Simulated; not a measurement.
**Wannier-function calculation, with input and output: GaSb**

- system: GaSb (F-43m, 2 atoms in the cell)
- method: maximally localised Wannier functions of r2SCAN bands, plane waves, PAW, no spin polarisation

The structure derives from an entry of the Crystallography Open Database. The geometry comes from this level: r2SCAN. It belongs to a series of runs on one base structure; here: anion s p. Figures and captions count atoms from 1; the log counts them from 0 in places.

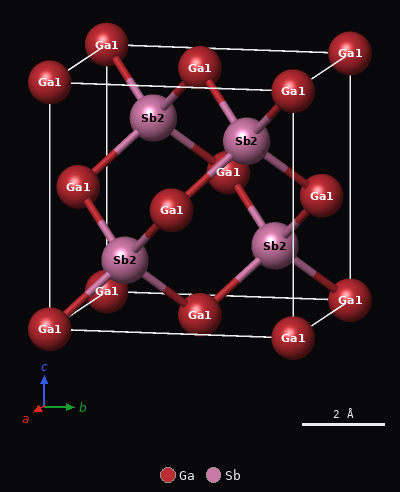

*The input geometry (ball-and-stick view of the cell 4 times as large as that of the calculation, set on its symmetry axes, seen slightly off an axis; atoms are numbered from 1 in the order of the input). An atom can appear more than once, as a periodic image.*

Near neighbours in the periodic cell (some may lie outside the picture): Ga has 4 Sb at 2.66 Å; Sb has 4 Ga at 2.66 Å.

### Summary

- outcome: converged
- space group (tolerance 0.01 Å): F-43m (216)
- electrons treated: 28
- free energy: −10289.8391 eV
- total spread of the Wannier functions: 9.989 Å²
- Fermi energy: 7.655 eV
- band gap: 0.41 eV
- hardware: 4 threads of Arm Neoverse V2, 24 GiB of memory available, shared host
- wall time: 4.2 s (CPU time 15 s)
- peak memory: 0.46 GiB

Warnings of the run: the eigensolver left some states unconverged. Spin-orbit coupling is left out, which matters for Sb.

### The input
```yaml
crystal:
  lattice:
    - [0.0, 3.0658848223, 3.0658848223]
    - [3.0658848223, 0.0, 3.0658848223]
    - [3.0658848223, 3.0658848223, 0.0]
  atoms:
    - { symbol: Ga, position: [0.0, 0.0, 0.0] }
    - { symbol: Sb, position: [0.25, 0.25, 0.25] }
kpoints:
  mp_grid: { grid: [6, 6, 6] }
  band_path:
    path:
      - [[0.0, 0.0, 0.0], [-0.5, -0.5, -1.680662014666e-33], [-0.375, -0.375, 0.25]]
      - [[-0.375, 7.888078281663e-17, 0.375], [0.0, 0.0, 0.0], [-8.101122205212e-19, -8.101122205212e-19, 0.5], [-0.5, -0.25, 0.25], [-0.5, -0.5, -1.680662014666e-33]]
    npoints: 10
hamiltonian:
  xc: r2scan
scf:
  occupations: { method: fermi_dirac, width: 0.02 }
  n_extra_bands: 6
output:
  forces: false
  stress: false
  eigenvalues: true
  wannier:
    kmesh: [6, 6, 6]
    projections: [{ species: Sb, l: s, shell: 5 }, { species: Sb, l: p, shell: 5 }]
    minimise: true
    write_hr: true
    conv_tol: 1.0e-08
    max_iter: 3000
  write_density: true
  write_potential: true
  elf: true
  volumetric_format: npy
```

### File wannier.win
```
! dft wannier90 interface
! projections by site (counted from 0) and shell: 1 5S, 1 5P
! states of the run's bands (counted from 1): 11-14
! their least projectability: 0.6403
num_bands = 4
num_wann  = 4
num_iter  = 2000
conv_tol = 1e-8
conv_window = 5
guiding_centres = true
write_hr = true

begin unit_cell_cart
Ang
                      0.0             3.0658848223             3.0658848223
             3.0658848223                      0.0             3.0658848223
             3.0658848223             3.0658848223                      0.0
end unit_cell_cart

begin atoms_frac
Ga                       0.0                      0.0                      0.0
Sb                      0.25                     0.25                     0.25
end atoms_frac

mp_grid = 6 6 6
```

Command:
```bash
dft run input.yaml --threads 4 --pin off --max-ram 3686MiB --backend cpu --events-out ev --progress --plain --runs-dir out
```

### What the program printed
```
scf.n_extra_bands = 6 over 14 filled bands (N_el = 28.0): the run solves 20 bands
Engine: dft, aarch64-unknown-linux-gnu
Pseudopotentials: kind: paw
Pseudopotential: Ga, paw, valence charge 13, recommended cutoff 500 eV (meta_gga), Ga.paw
Pseudopotential: Sb, paw, valence charge 15, recommended cutoff 500 eV (meta_gga), Sb.paw
Functional definition: r2SCAN
  parameter k0 = 0.174
  parameter k1 = 0.065
  parameter a1 = 4.9479
  exchange = r2scan_x(k0 = k0, k1 = k1, a1 = a1)
  correlation = r2scan_c
Crystal: 2 atoms, lattice volume = 57.636 Å³
Basis set: ecut = 500 eV, 1459 PW (Γ), exchange–correlation on 128×128×128 points (64 copies of the dense FFT grid, shifted against one another)
Bands: 20, of which v1, the nominal top of the filled ones, is band 14 counted from 1 (13 counted from 0)
Symmetry: 24 space group operations
Space group: F-43m (ITA 216), of the structure as read, at distance tolerance 3.9e-5 Å
k-points: 16 of 216 (time reversal used)
Non-local potential: Ga, projectors of the file, l = 0: 2, l = 1: 2, l = 2: 3, l = 3: 1
Non-local potential: Sb, projectors of the file, l = 0: 2, l = 1: 2, l = 2: 2, l = 3: 2
PAW form: soft (Blöchl's): semilocal exchange-correlation on the pseudo side does not see the compensation charge
PAW frozen core: Ga, regenerated for the run's functional (the file was generated under x = pbe(κ = 0.804, μ = 0.2195149727645171), c = pbe(β = 0.06672455060314922))
PAW frozen core: Sb, regenerated for the run's functional (the file was generated under x = pbe(κ = 0.804, μ = 0.2195149727645171), c = pbe(β = 0.06672455060314922))
PAW one-centre angular grid: Ga, 590 points (default); XC on 160 Gauss nodes
PAW one-centre angular grid: Sb, 590 points (default); XC on 160 Gauss nodes
Initial density: superposition of atomic densities (neutral atoms: chi_scale 0, normalization atom), corrected by the library's trained network
Initial wavefunctions: pseudopotential atomic-orbital guess
Functional: x = r2scan, c = r2scan; τ floored in thin density (d = 2e-4 eV/Å³)
SCF iter   1: F=—  HF=-10289.830377 eV  |F-HF|=—  |Δ(HF+E_count)|=         —  Δρ=7.84e-3  dr2=1.42e-2  dr2_τ=3.24e-3  ethr=1.77e-3  ⟨swp⟩=6.5  Hψ=1757  notcnv=0
preconditioner: auto → none  [insulator: Δε(μ)=0.341 eV  Ē_g=16.963 eV  σ=0.020 eV  W_gap=1.00  n_scr=14 (ndim 8)  ℏωp=20.8 eV  f_vac=0.096  D(μ)=0.00/eV (n_scr^D=0)  ε∞_Penn≈2.5]
SCF iter   2: F=—  HF=-10289.839374 eV  |F-HF|=—  |Δ(HF+E_count)|=   9.00e-3  Δρ=2.12e-3  dr2=2.00e-3  dr2_τ=3.76e-5  ethr=5.09e-5  ⟨swp⟩=3.0  Hψ=712  notcnv=0  defer=26
SCF iter   3: F=—  HF=-10289.838852 eV  |F-HF|=—  |Δ(HF+E_count)|=   5.21e-4  Δρ=1.70e-3  dr2=5.34e-4  dr2_τ=8.17e-6  ethr=7.14e-6  ⟨swp⟩=2.0  Hψ=508  notcnv=0  defer=26
SCF iter   4: F=—  HF=-10289.839092 eV  |F-HF|=—  |Δ(HF+E_count)|=   2.39e-4  Δρ=3.27e-4  dr2=2.21e-5  dr2_τ=6.27e-7  ethr=1.91e-6  ⟨swp⟩=2.6  Hψ=362  notcnv=0  defer=26
SCF iter   5: F=—  HF=-10289.839087 eV  |F-HF|=—  |Δ(HF+E_count)|=   4.58e-6  Δρ=3.57e-5  dr2=7.52e-7  dr2_τ=8.94e-9  ethr=7.89e-8  ⟨swp⟩=3.0  Hψ=518  notcnv=0  defer=26
SCF iter   6: F=-10289.839087 eV  HF=-10289.839087 eV  |F-HF|=2.40e-9  |Δ(HF+E_count)|=   1.87e-7  Δρ=8.34e-6  dr2=2.46e-8  dr2_τ=6.18e-10  ethr=3.57e-10  ⟨swp⟩=8.2  Hψ=1361  notcnv=0
SCF 1 converged in 6 iterations: F = -10289.839087 eV  dr2 = 2.46e-8
  greatest PAW one-centre occupation: 0.993 electrons in one spin orbital (limit 2), on the Ga atom at site 0 (counted from 0), in its partial waves of l = 2
```

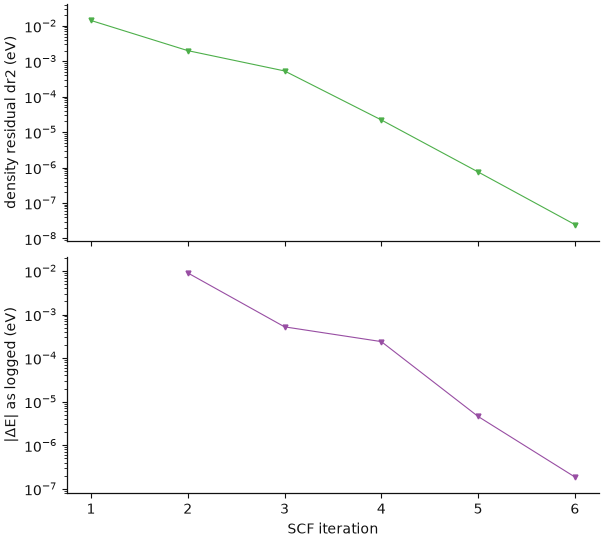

*Convergence of the self-consistent field: density residual dr2 and size of the energy change against the SCF iteration.*

The residual falls at every step.

```
NSCF: frozen V_eff on 62 k-points
NSCF: frozen V_eff on 19 k-points
the Wannier pass solved 19 of the 216 points of its mesh, and has the states at the others by symmetry: states obtained by the crystal's operations at points that were solved too leave a residual of 1.82e-13 eV (read by the count's bands and the next), within 6.67e-6 eV
SCF converged after 6 iterations
Free energy (F): -10289.839087 eV
Harris-Foulkes:  -10289.839087 eV  (|F-HF|=2.40e-9)
Internal energy: -10289.839087 eV  (E = F + TS)
E sigma→0 (E₀):  -10289.839087 eV
Entropy (-TS):   -0.000000 eV (-0.000 meV/atom)
Fermi energy:    7.655297 eV
--- Per-component energies (eV) ---
  E_band       = -281.533250
  E_kinetic    = 321.435291
  E_local      = -3926.250617  (includes V_loc(G=0)·N_el)
  E_nonlocal   = 790.376065
  E_hartree    = 1808.981297
  E_xc         = -189.200709
  E_vxc        = -161.579458  (∫ρ·V_xc dr)
  E_paw        = -6606.714600  (= ΣΔE_a)
  E_vpaw       = -933.520717  (= ΣTr[D̂ρ^β])
  E_aug_tail   = -0.000046  (compensation charges beyond the density's cutoff)
  E_vtau       = 10.050971  (kinetic-family band-sum trace: ∫τ·v_τ [+ j·A + Jᵃ·Aᵃ] dr)
  E_ewald      = -2488.318735
  E_core_change = -0.147033  (= ΣΔE_core)
  E_smearing   = -0.000000  (= −TS)
  E_closure    = 0.000000  (closes the sum)
  Σ components = -10289.839087   (vs F -10289.839087, Δ=0.00e0)
--- Band table (eV; the first three rows and the last of 16) ---
  k-point 0: bands = ["-22.0380", "-22.0380", "-22.0380", "-22.0135", "-22.0135", "-8.0372", "-8.0372", "-8.0372", "-7.9819", "-7.9819", "-4.4388", "7.4373", "7.4373", "7.4373", "7.8513", "10.4295", "10.4295", "10.4295", "13.7891", "16.5947"]
  k-point 1: bands = ["-22.0378", "-22.0372", "-22.0372", "-22.0133", "-22.0133", "-8.0448", "-8.0338", "-8.0338", "-7.9823", "-7.9823", "-4.1433", "4.7447", "7.0219", "7.0219", "8.7287", "10.9951", "10.9951", "11.7373", "15.0187", "15.5581"]
  k-point 2: bands = ["-22.0374", "-22.0356", "-22.0356", "-22.0128", "-22.0128", "-8.0597", "-8.0277", "-8.0277", "-7.9824", "-7.9824", "-3.3553", "2.1506", "6.4556", "6.4556", "8.3090", "11.4763", "11.4763", "14.3334", "15.0311", "16.0924"]
  k-point 15: bands = ["-22.0389", "-22.0336", "-22.0313", "-22.0145", "-22.0109", "-8.0810", "-8.0151", "-8.0117", "-7.9903", "-7.9811", "-1.8271", "0.5415", "4.1632", "4.3418", "10.2712", "10.5590", "13.9321", "13.9918", "17.9926", "18.1810"]
Wannier search: line search 1 of at most 3000: gauge-dependent spread (as the search counts it) 5.2416264 Å², largest recent change 7.5e-1 Å² and fall left 4.7e-3 Å² against conv_tol 1.0e-8 Å², 0 stops escaped
```

### File rho_z.tsv
```
# z_ang	rho[e/angstrom^3]
# format = dft-planar-average/11
# lattice	0.000000000	3.065884822	3.065884822
# lattice	3.065884822	0.000000000	3.065884822
# lattice	3.065884822	3.065884822	0.000000000
# sites	2
# site	31	0.000000000	0.000000000	0.000000000
# site	51	1.532942411	1.532942411	1.532942411
0.000000	1.207247e0
0.135494	1.128657e0
0.270988	9.157822e-1
0.406483	7.334043e-1
0.541977	6.765170e-1
0.677471	7.387441e-1
0.812965	8.593881e-1
0.948460	9.646727e-1
1.083954	9.940630e-1
1.219448	9.227342e-1
1.354942	7.708048e-1
1.490437	5.875427e-1
1.625931	4.210769e-1
1.761425	2.968138e-1
1.896919	2.156232e-1
2.032414	1.656760e-1
2.167908	1.343052e-1
2.303402	1.132025e-1
2.438896	9.844899e-2
2.574391	8.837587e-2
2.709885	8.221677e-2
2.845379	7.963463e-2
2.980873	8.060153e-2
3.116368	8.572273e-2
3.251862	9.623314e-2
3.387356	1.143414e-1
3.522850	1.446285e-1
3.658345	1.987116e-1
3.793839	3.026337e-1
3.929333	4.922392e-1
4.064827	7.732840e-1
4.200322	1.062382e0
```

### File v_z.tsv
```
# z_ang	v_es[eV]	v_tot[eV]
# format = dft-planar-average/11
# xc	r2scan
# density_cutoff_ev	2000
# datasets	Ga=:simpson_from_first_knot:soft:shift=0	Sb=:simpson_from_first_knot:soft:shift=0
# lattice	0.000000000	3.065884822	3.065884822
# lattice	3.065884822	0.000000000	3.065884822
# lattice	3.065884822	3.065884822	0.000000000
# sites	2
# site	31	0.000000000	0.000000000	0.000000000
# site	51	1.532942411	1.532942411	1.532942411
0.000000	2.378683e0	-8.644002e0
0.135494	1.541214e0	-9.855561e0
0.270988	8.504938e-1	-1.083783e1
0.406483	3.834615e-1	-1.152977e1
0.541977	1.770541e-1	-1.188729e1
0.677471	2.393676e-1	-1.191126e1
0.812965	5.553805e-1	-1.158888e1
0.948460	1.068079e0	-1.093852e1
1.083954	1.669082e0	-1.007983e1
1.219448	2.248280e0	-9.146224e0
1.354942	2.793371e0	-8.172367e0
1.490437	3.377984e0	-7.074056e0
1.625931	4.052966e0	-5.783549e0
1.761425	4.843578e0	-4.342152e0
1.896919	5.754872e0	-2.831819e0
2.032414	6.755034e0	-1.315086e0
2.167908	7.764126e0	1.356568e-1
2.303402	8.664750e0	1.411106e0
2.438896	9.350223e0	2.383844e0
2.574391	9.781547e0	3.008654e0
2.709885	9.990676e0	3.325947e0
2.845379	1.001348e1	3.375731e0
2.980873	9.859348e0	3.216506e0
3.116368	9.511800e0	2.834711e0
3.251862	8.927241e0	2.082100e0
3.387356	8.139205e0	9.338865e-1
3.522850	7.265681e0	-4.483526e-1
3.658345	6.409607e0	-1.895591e0
3.793839	5.610205e0	-3.316004e0
3.929333	4.854171e0	-4.671423e0
4.064827	4.087414e0	-5.978295e0
4.200322	3.256644e0	-7.307220e0
```

### File wannier.spreads.toml
```
omega_i_ang2 = 9.341813507839603
omega_d_ang2 = 0.006156670589400268
omega_od_ang2 = 0.6414420965425003
omega_total_ang2 = 9.989412274971503
least_projectability = 0.6402754545442104
b_vectors_match_mmn = true
n_iter = 23
converged = true
rejected_fitted_steps = 0

[[wannier]]
r = [2.185589974323159, 0.8802948479748689, 2.1855899743490435]
spread = 2.497353068725859

[[wannier]]
r = [0.8802948479654608, 2.1855899743352665, 2.185589974313356]
spread = 2.4973530687366488

[[wannier]]
r = [2.1855899743424576, 2.1855899743356915, 0.8802948479697195]
spread = 2.497353068752659

[[wannier]]
r = [0.8802948479669208, 0.8802948479494227, 0.8802948479550142]
spread = 2.4973530687562313

[[curvature_check]]
after_line_search = 10
omega_tilde_before_ang2 = 5.2320265619024795
krylov_steps = 31
lowest_ritz_value_ang2 = -4.408647147037869
residual_ang2 = 3.674692985121399e-8
settled = true
first_negative_step = 2
curvature_along_ang2 = -2.6203048541189746
angle_rad = 1.5707963267948963
omega_tilde_after_ang2 = 2.569530925392826
outcome = "escaped"

[[curvature_check]]
after_line_search = 23
omega_tilde_before_ang2 = 0.6475987671319006
krylov_steps = 27
lowest_ritz_value_ang2 = 6.160679890638001
residual_ang2 = 5.705398013756399e-8
settled = true
outcome = "no-negative-curvature"
```

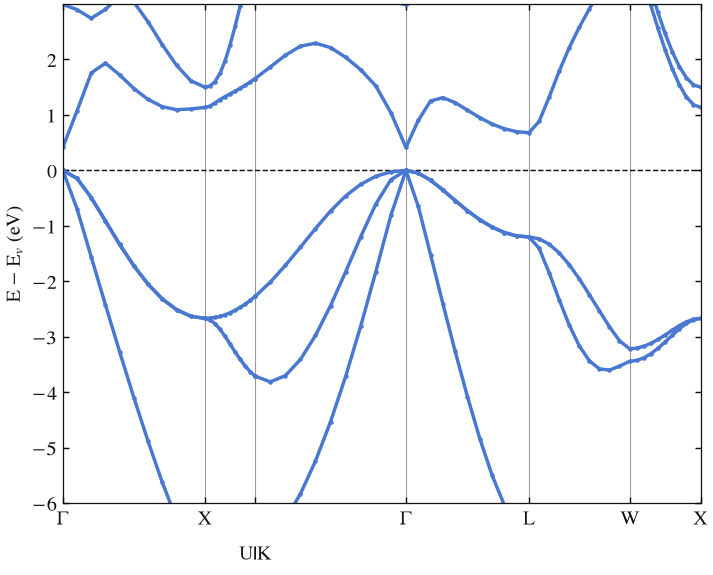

*Band structure along Γ–X–U|K–Γ–L–W–X, with energies from the valence-band top.*

There is a gap of 0.41 eV on this path, direct, at Γ.

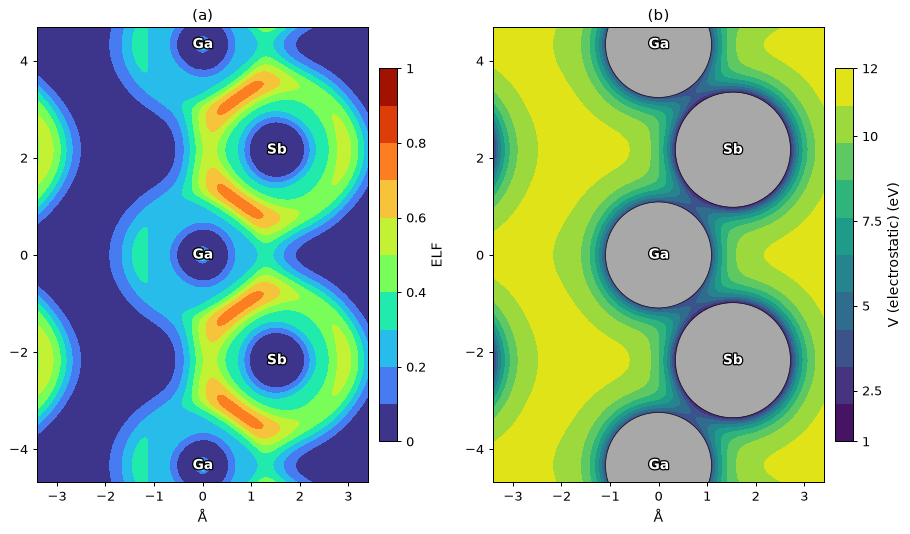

*(a) ELF; (b) electrostatic potential energy of an electron on the (101) plane of the conventional cell. Grey discs, where drawn, cover atomic cores.*

Ga–Sb (2.66 Å): the ELF peaks at about 0.75 between the atoms, which marks a shared electron pair. Outside the cores the potential energy rises away from the atoms and is highest about 2.6 Å from the nearest atoms; outside the discs it spans about 10 eV, and its zero is arbitrary. Core electrons are frozen (PAW), so the fields are smoothed inside the atomic spheres.

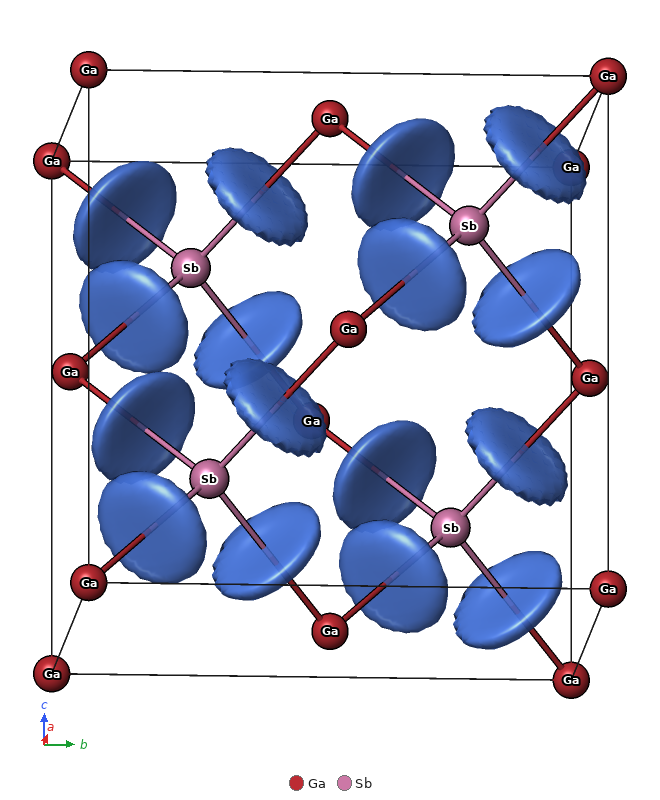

*Isosurface of the electron localisation function at 0.65 (blue), seen at an oblique angle. Core shells and regions of very low density are left out. Sticks mark near contacts. The outline is the cell set on symmetry axes.*

Values along the shortest contacts: Ga–Sb (2.66 Å): the ELF peaks at about 0.75 between the atoms (a shared electron pair).
